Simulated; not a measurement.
**Geometry relaxation, with input and output: W**

The run: geometry relaxation of W (Im-3m, 1 atom in the cell). Method and program: DFT LDA, scalar-relativistic, plane waves, PAW, PAW set soft_1, no spin polarisation.

The structure derives from an entry of the Crystallography Open Database.

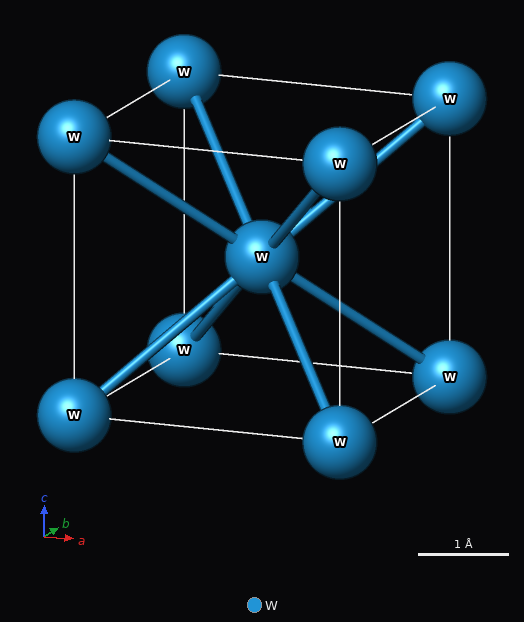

The structure as given in the input (ball-and-stick view of the cell 2 times as large as that of the calculation, set on its symmetry axes, seen slightly off an axis). An atom can appear more than once, as a periodic image.

**The input**
```yaml
crystal:
  lattice:
    - [-1.5973, 1.5973, 1.5973]
    - [1.5973, -1.5973, 1.5973]
    - [1.5973, 1.5973, -1.5973]
  atoms:
    - { symbol: W, position: [0.0, 0.0, 0.0] }
basis:
  ecutwfc: 420
kpoints:
  mp_grid: { grid: [8, 8, 8] }
hamiltonian:
  xc: lda
  pseudopotentials: { kind: paw, paw: { folder: soft_1 } }
scf:
  occupations: { method: gaussian, width: 0.1 }
output:
  forces: true
  stress: true
  eigenvalues: true
relax:
  adjacent_minimum: "off"
  f_tol: 0.05
  max_steps: 80
  cell: { stress_tol: 0.5 }
```

Run as:
```bash
dft run input.yaml --threads 4 --pin off --max-ram 12288MiB --backend cpu --events-out ev --progress --plain --runs-dir out
```

**What the program printed**
```
Warning: [file] the record states the generating functional pbe (its physics header spells it `PBE`), which answers neither for hamiltonian.xc's functional nor for the lda family's — results may be inconsistent (PPs are generated against a specific XC)
Engine: dft, aarch64-unknown-linux-gnu
Pseudopotentials: kind: paw
Pseudopotential: W, paw, valence charge 14, recommended cutoff 420 eV (normal), [file]
Functional definition: SPW92
  exchange = slater_x
  correlation = pw_c
Crystal: 1 atoms, lattice volume = 16.301 Å³
Basis set: ecut = 420 eV, 321 PW (Γ)
Bands: 11, of which v1, the nominal top of the filled ones, is band 7 counted from 1 (6 counted from 0)
Symmetry: 48 space group operations
Space group: Im-3m (ITA 229), of the structure as read, at distance tolerance 2.5e-5 Å
k-points: 29 of 512
Non-local potential: W, projectors of the file, l = 0: 3, l = 1: 2, l = 2: 2, l = 3: 1
PAW form: soft (Blöchl's): semilocal exchange-correlation on the pseudo side does not see the compensation charge
PAW frozen core: W, regenerated for the run's functional, and the local potential with it (the file was generated under x = pbe(κ = 0.804, μ = 0.2195149727645171), c = pbe(β = 0.06672455060314922))
PAW one-centre angular grid: W, 590 points (default); XC on 64 Gauss nodes
Initial density: superposition of atomic densities (chi_scale 0.1, normalization cell)
Initial wavefunctions: pseudopotential atomic-orbital guess
Functional: x = slater, c = lda
SCF iter   1: F=—  HF=-10130.858745 eV  |F-HF|=—  |Δ(HF+E_count)|=         —  Δρ=6.18e-2  dr2=5.23e-1  ethr=3.10e-3  ⟨swp⟩=5.0  Hψ=1660  notcnv=0
preconditioner: auto → none  [insulator: Δε(μ)=0.494 eV  Ē_g=8.976 eV  σ=0.100 eV  W_gap=1.00  n_scr=0 (ndim 8)  ℏωp=22.5 eV  f_vac=0.000  D(μ)=0.00/eV (n_scr^D=0)  ε∞_Penn≈7.3]
SCF iter   2: F=—  HF=-10130.650194 eV  |F-HF|=—  |Δ(HF+E_count)|=   2.09e-1  Δρ=2.21e-2  dr2=3.34e-2  ethr=3.10e-3  ⟨swp⟩=2.7  Hψ=749  notcnv=0  defer=4
SCF iter   3: F=—  HF=-10130.638961 eV  |F-HF|=—  |Δ(HF+E_count)|=   1.12e-2  Δρ=6.17e-3  dr2=1.93e-3  ethr=2.39e-4  ⟨swp⟩=2.1  Hψ=375  notcnv=0  defer=4
SCF iter   4: F=—  HF=-10130.638263 eV  |F-HF|=—  |Δ(HF+E_count)|=   6.97e-4  Δρ=1.91e-4  dr2=1.36e-6  ethr=1.38e-5  ⟨swp⟩=1.0  Hψ=315  notcnv=0  defer=4
SCF iter   5: F=—  HF=-10130.638263 eV  |F-HF|=—  |Δ(HF+E_count)|=   1.78e-8  Δρ=2.73e-5  dr2=4.59e-8  ethr=7.14e-10  ⟨swp⟩=6.4  Hψ=1632  notcnv=0
SCF iter   6: F=-10130.638263 eV  HF=-10130.638263 eV  |F-HF|=1.09e-10  |Δ(HF+E_count)|=   1.95e-8  Δρ=9.93e-7  dr2=1.40e-10  ethr=3.28e-10  ⟨swp⟩=2.0  Hψ=990  notcnv=0
SCF 1 converged in 6 iterations: F = -10130.638263 eV  dr2 = 1.40e-10
  greatest PAW one-centre occupation: 0.999 electrons in one spin orbital (limit 2), on the W atom at site 0 (counted from 0), in its partial waves of l = 0
relax step   1: F+E_penalty+E_count = -10130.63826336 eV  Δ(F+E_penalty+E_count) = +0.000e0 eV  max|allowed force component| = 0.000e0 eV/Å  Δτ_max = 0.0000 Å  P = -16.332 GPa  Ω = 16.301 Å³  (6 SCF iters, dr2 threshold 1.00e-7 eV, accepted)
Crystal: 1 atoms, lattice volume = 14.031 Å³
Basis set: ecut = 420 eV, 249 PW (Γ)
Initial density: handed on by an earlier stage of this run
Initial wavefunctions: those handed on with the density
iter 1 solved again at ethr=6.91e-6 eV; its pass at ethr=3.10e-3 eV (dr2=9.67e-4 eV) is discarded
SCF iter   1: F=—  HF=-10130.518725 eV  |F-HF|=—  |Δ(HF+E_count)|=         —  Δρ=4.93e-3  dr2=9.69e-4  ethr=6.91e-6  ⟨swp⟩=1.3  Hψ=2292  notcnv=0
preconditioner: auto → none  [insulator: Δε(μ)=0.517 eV  Ē_g=10.228 eV  σ=0.100 eV  W_gap=1.00  n_scr=0 (ndim 8)  ℏωp=24.3 eV  f_vac=0.000  D(μ)=0.00/eV (n_scr^D=0)  ε∞_Penn≈6.6]
SCF iter   2: F=—  HF=-10130.520005 eV  |F-HF|=—  |Δ(HF+E_count)|=   1.28e-3  Δρ=2.41e-3  dr2=2.25e-4  ethr=6.91e-6  ⟨swp⟩=1.0  Hψ=319  notcnv=0
SCF iter   3: F=—  HF=-10130.520445 eV  |F-HF|=—  |Δ(HF+E_count)|=   4.41e-4  Δρ=6.61e-5  dr2=4.87e-7  ethr=1.61e-6  ⟨swp⟩=1.0  Hψ=319  notcnv=0
SCF iter   4: F=—  HF=-10130.520442 eV  |F-HF|=—  |Δ(HF+E_count)|=   2.92e-6  Δρ=1.70e-5  dr2=1.26e-8  ethr=7.14e-10  ⟨swp⟩=5.3  Hψ=1541  notcnv=0
SCF iter   5: F=-10130.520442 eV  HF=-10130.520442 eV  |F-HF|=7.28e-11  |Δ(HF+E_count)|=   7.06e-9  Δρ=2.25e-6  dr2=1.62e-10  ethr=9.01e-11  ⟨swp⟩=1.5  Hψ=974  notcnv=0
SCF 2 converged in 5 iterations: F = -10130.520442 eV  dr2 = 1.62e-10
relax step   2: F+E_penalty+E_count = -10130.52044247 eV  Δ(F+E_penalty+E_count) = +1.178e-1 eV  max|allowed force component| = 0.000e0 eV/Å  Δτ_max = 0.0000 Å  P = +40.343 GPa  Ω = 14.031 Å³  energy of the carried Pulay correction = +7.651e-4 eV  (5 SCF iters, dr2 threshold 1.00e-7 eV, rejected (line search))
Crystal: 1 atoms, lattice volume = 15.575 Å³
iter 1 solved again at ethr=4.42e-6 eV; its pass at ethr=3.10e-3 eV (dr2=6.19e-4 eV) is discarded
SCF iter   1: F=—  HF=-10130.682080 eV  |F-HF|=—  |Δ(HF+E_count)|=         —  Δρ=3.52e-3  dr2=6.13e-4  ethr=4.42e-6  ⟨swp⟩=1.1  Hψ=2234  notcnv=0
preconditioner: auto → none  [insulator: Δε(μ)=0.571 eV  Ē_g=9.198 eV  σ=0.100 eV  W_gap=1.00  n_scr=0 (ndim 8)  ℏωp=23.0 eV  f_vac=0.000  D(μ)=0.00/eV (n_scr^D=0)  ε∞_Penn≈7.3]
SCF iter   2: F=—  HF=-10130.682725 eV  |F-HF|=—  |Δ(HF+E_count)|=   6.44e-4  Δρ=1.67e-3  dr2=1.29e-4  ethr=4.38e-6  ⟨swp⟩=1.0  Hψ=319  notcnv=0
SCF iter   3: F=—  HF=-10130.682955 eV  |F-HF|=—  |Δ(HF+E_count)|=   2.31e-4  Δρ=1.20e-4  dr2=1.88e-6  ethr=9.21e-7  ⟨swp⟩=1.0  Hψ=319  notcnv=0
SCF iter   4: F=—  HF=-10130.682951 eV  |F-HF|=—  |Δ(HF+E_count)|=   3.72e-6  Δρ=1.71e-5  dr2=1.68e-8  ethr=1.35e-8  ⟨swp⟩=2.0  Hψ=514  notcnv=0
SCF iter   5: F=-10130.682951 eV  HF=-10130.682951 eV  |F-HF|=6.00e-11  |Δ(HF+E_count)|=   5.51e-9  Δρ=8.16e-7  dr2=6.07e-11  ethr=7.14e-12  ⟨swp⟩=4.0  Hψ=1030  notcnv=0
SCF 3 converged in 5 iterations: F = -10130.682951 eV  dr2 = 6.07e-11
relax step   3: F+E_penalty+E_count = -10130.68295148 eV  Δ(F+E_penalty+E_count) = -4.469e-2 eV  max|allowed force component| = 0.000e0 eV/Å  Δτ_max = 0.0000 Å  P = -2.727 GPa  Ω = 15.575 Å³  energy of the carried Pulay correction = +2.328e-4 eV  (5 SCF iters, accepted)
Crystal: 1 atoms, lattice volume = 15.449 Å³
iter 1 solved again at ethr=2.70e-8 eV; its pass at ethr=3.10e-3 eV (dr2=3.78e-6 eV) is discarded
SCF iter   1: F=—  HF=-10130.684069 eV  |F-HF|=—  |Δ(HF+E_count)|=         —  Δρ=2.66e-4  dr2=3.30e-6  ethr=2.70e-8  ⟨swp⟩=2.0  Hψ=2121  notcnv=0
preconditioner: auto → none  [insulator: Δε(μ)=0.571 eV  Ē_g=9.274 eV  σ=0.100 eV  W_gap=1.00  n_scr=0 (ndim 8)  ℏωp=23.1 eV  f_vac=0.000  D(μ)=0.00/eV (n_scr^D=0)  ε∞_Penn≈7.2]
SCF iter   2: F=—  HF=-10130.684072 eV  |F-HF|=—  |Δ(HF+E_count)|=   3.45e-6  Δρ=1.31e-4  dr2=7.81e-7  ethr=2.36e-8  ⟨swp⟩=1.0  Hψ=319  notcnv=0
SCF iter   3: F=-10130.684073 eV  HF=-10130.684073 eV  |F-HF|=1.09e-11  |Δ(HF+E_count)|=   1.20e-6  Δρ=1.96e-6  dr2=2.18e-10  ethr=7.14e-10  ⟨swp⟩=3.0  Hψ=1114  notcnv=0
SCF 4 converged in 3 iterations: F = -10130.684073 eV  dr2 = 2.18e-10
relax step   4: F+E_penalty+E_count = -10130.68407336 eV  Δ(F+E_penalty+E_count) = -1.122e-3 eV  max|allowed force component| = 0.000e0 eV/Å  Δτ_max = 0.0000 Å  P = +0.007 GPa  Ω = 15.449 Å³  energy of the carried Pulay correction = +2.744e-4 eV  (3 SCF iters, dr2 threshold 1.00e-7 eV, accepted)
Initial wavefunctions: pseudopotential atomic-orbital guess (no wavefunctions were taken with the density)
iter 1 solved again at ethr=2.29e-9 eV; its pass at ethr=3.10e-3 eV (dr2=3.21e-7 eV) is discarded
SCF iter   1: F=—  HF=-10130.683817 eV  |F-HF|=—  |Δ(HF+E_count)|=         —  Δρ=9.03e-5  dr2=1.60e-7  ethr=2.29e-9  ⟨swp⟩=3.1  Hψ=2674  notcnv=0
preconditioner: auto → none  [insulator: Δε(μ)=0.572 eV  Ē_g=9.274 eV  σ=0.100 eV  W_gap=1.00  n_scr=0 (ndim 8)  ℏωp=23.1 eV  f_vac=0.000  D(μ)=0.00/eV (n_scr^D=0)  ε∞_Penn≈7.2]
SCF iter   2: F=—  HF=-10130.683817 eV  |F-HF|=—  |Δ(HF+E_count)|=   1.84e-9  Δρ=4.37e-5  dr2=3.46e-8  ethr=1.14e-9  ⟨swp⟩=1.0  Hψ=319  notcnv=0
SCF iter   3: F=-10130.683817 eV  HF=-10130.683817 eV  |F-HF|=1.11e-10  |Δ(HF+E_count)|=   7.27e-9  Δρ=2.49e-6  dr2=3.13e-10  ethr=7.14e-12  ⟨swp⟩=3.0  Hψ=1182  notcnv=0
SCF 5 converged in 3 iterations: F = -10130.683817 eV  dr2 = 3.13e-10
relax step   5: F+E_penalty+E_count = -10130.68381736 eV  Δ(F+E_penalty+E_count) = +2.560e-4 eV  max|allowed force component| = 0.000e0 eV/Å  Δτ_max = 0.0000 Å  P = -0.000 GPa  Ω = 15.449 Å³  stress off target by 3.86e-4 GPa  SCF on the basis re-selected at this cell (its energy is not comparable with the rows above)  (3 SCF iters)
```

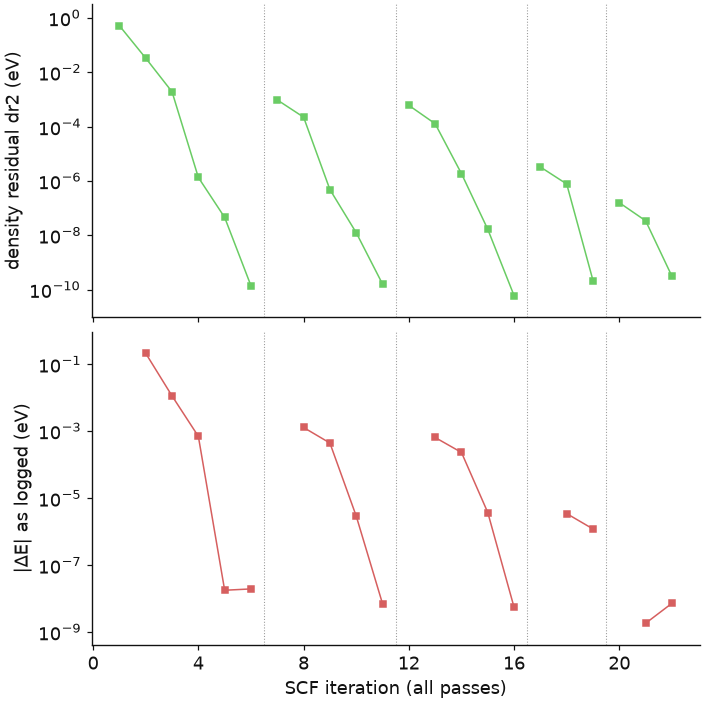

Convergence of the self-consistent field: density residual dr2 and size of the energy change against the SCF iteration. The dotted lines part the SCF passes of the relaxation: geometry steps, rejected trials and re-solves on a re-selected basis. The 5 passes take 3 to 6 iterations each, 22 in all.

```
basis re-selected at this cell: Δ(F+E_penalty+E_count) = +2.560e-4 eV, ΔP = -0.007 GPa vs the last step (what re-selecting the basis moved, of the pressure what is left beyond the Pulay correction that the steps carried, after the strain that the cell walked since its last selection, with what the two solves' SCF thresholds leave and, on support functions, any second-order correction that the steps lacked; it is no measure of the basis error at this ecutwfc). This SCF's stress stands 3.86e-4 GPa from its target on what of the cell is left free (relax.cell.stress_tol is 5.00e-1 GPa) and its largest allowed force component is 0.00e0 eV/Å (relax.f_tol is 5.00e-2 eV/Å): within both
SCF converged after 3 iterations
Free energy (F): -10130.683817 eV
Harris-Foulkes:  -10130.683817 eV  (|F-HF|=1.11e-10)
Internal energy: -10130.683815 eV  (E = F + TS)
E sigma→0 (E₀):  -10130.683816 eV
Entropy (-TS):   -0.000002 eV (-0.002 meV/atom)
Fermi energy:    22.460844 eV
--- Per-component energies (eV) ---
  E_band       = -80.110841
  E_kinetic    = 423.535250
  E_local      = -530.163750  (includes V_loc(G=0)·N_el)
  E_nonlocal   = -19.673924
  E_hartree    = 223.118700
  E_xc         = -266.462409
  E_vxc        = -232.245353  (∫ρ·V_xc dr)
  E_paw        = -8324.714202  (= ΣΔE_a)
  E_vpaw       = -167.800173  (= ΣTr[D̂ρ^β])
  E_aug_tail   = 0.000147  (compensation charges beyond the density's cutoff)
  E_ewald      = -1636.606876
  E_core_change = 0.283249  (= ΣΔE_core)
  E_smearing   = -0.000002  (= −TS)
  E_closure    = 0.000000  (closes the sum)
  Σ components = -10130.683817   (vs F -10130.683817, Δ=0.00e0)
--- Forces (eV/Å), atoms counted from 1 ---
  atom   1  W     -0.00000000     0.00000000     0.00000000
  max |Σ_I F_I| component: 2.18e-31 eV/Å
--- Stress (GPa, compression-positive) ---
       -0.000386       0.000000       0.000000
        0.000000      -0.000386       0.000000
       -0.000000      -0.000000      -0.000386
  P = ⅓ Tr σ = -0.0004 GPa (-0.004 kbar)
--- Band table (eV; the first three rows and the last of 29) ---
  k-point 0: bands = ["-51.3816", "-14.8887", "-14.8887", "-14.8887", "12.9847", "21.4109", "21.4109", "21.4109", "24.9583", "24.9583", "37.3809"]
  k-point 1: bands = ["-51.3596", "-15.1115", "-14.9580", "-14.8900", "13.7404", "20.9725", "21.2674", "22.1636", "24.4034", "24.9783", "37.9448"]
  k-point 2: bands = ["-51.3062", "-15.6249", "-15.1219", "-14.8931", "15.4537", "20.0625", "20.8185", "24.2853", "24.3337", "25.1642", "37.6830"]
  k-point 28: bands = ["-51.1184", "-15.8732", "-15.8732", "-15.8732", "16.6658", "16.6658", "28.0475", "28.0475", "28.0475", "31.2542", "31.2542"]
--- Relaxed structure (4 steps of the walk, 3 accepted, 1 SCFs on fresh bases) ---
  F+E_penalty+E_count = -10130.68381736 eV   max|allowed force component| = 0.000e0 eV/Å   (the final SCF, on the basis selected at the relaxed cell)
  cell:  # Å, volume = 15.4490 Å³
    - [-1.5689656083916537, 1.5689656083916537, 1.5689656083916537]
    - [1.5689656083916537, -1.5689656083916537, 1.5689656083916537]
    - [1.5689656083916537, 1.5689656083916537, -1.5689656083916537]
  atoms:
    - { symbol: W, position: [0.0, 0.0, 0.0] }
```

**Trajectory as extended XYZ (Å, eV, eV/Å), 5 frames, from step=1 to step=5**
```
1
Lattice="-1.5973 1.5973 1.5973 1.5973 -1.5973 1.5973 1.5973 1.5973 -1.5973" Properties=species:S:1:pos:R:3:forces:R:3 step=1 energy=-10130.63826 pressure_GPa=-16.33
W     0.0000    0.0000    0.0000    0.0000   0.0000   0.0000
1
Lattice="-1.5194 1.5194 1.5194 1.5194 -1.5194 1.5194 1.5194 1.5194 -1.5194" Properties=species:S:1:pos:R:3:forces:R:3 step=2 energy=-10130.52044 pressure_GPa=40.34 accepted=F
W     0.0000    0.0000    0.0000    0.0000   0.0000   0.0000
1
Lattice="-1.5732 1.5732 1.5732 1.5732 -1.5732 1.5732 1.5732 1.5732 -1.5732" Properties=species:S:1:pos:R:3:forces:R:3 step=3 energy=-10130.68295 pressure_GPa=-2.73
W     0.0000    0.0000    0.0000    0.0000   0.0000   0.0000
1
Lattice="-1.5690 1.5690 1.5690 1.5690 -1.5690 1.5690 1.5690 1.5690 -1.5690" Properties=species:S:1:pos:R:3:forces:R:3 step=4 energy=-10130.68407 pressure_GPa=0.01
W     0.0000    0.0000    0.0000    0.0000   0.0000   0.0000
1
Lattice="-1.5690 1.5690 1.5690 1.5690 -1.5690 1.5690 1.5690 1.5690 -1.5690" Properties=species:S:1:pos:R:3:forces:R:3 step=5 energy=-10130.68382 pressure_GPa=-0.00
W     0.0000    0.0000    0.0000    0.0000   0.0000   0.0000
```

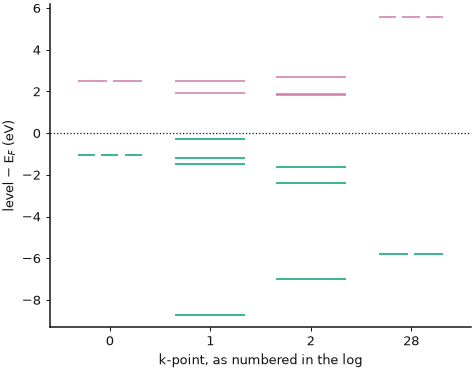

Kohn–Sham levels near the Fermi level (dotted) at the few k-points that the log prints; levels within 0.02 eV of each other stand side by side. The system is metallic on the full mesh.

**Summary**

- outcome: converged
- space group (tolerance 0.01 Å): Im-3m (229)
- electrons treated: 14
- free energy: −10130.6838 eV
- Fermi energy: 22.461 eV
- gap on the k-point mesh: none (metallic)
- pressure: 0.00 GPa
- final volume: 15.45 Å³
- largest force (length of the vector) at the end: under 0.001 eV/Å
- final cell: a = 2.718 Å, b = 2.718 Å, c = 2.718 Å, α = 109.47°, β = 109.47°, γ = 109.47°
- hardware: 4 threads of Arm Neoverse N1, 98 GiB of memory available, shared host
- wall time: 1.8 s (CPU time 4.2 s)
- peak memory: 0.26 GiB

**Notes**

The program warns: the PAW datasets were made with another functional. Spin–orbit coupling is left out, which matters for W.
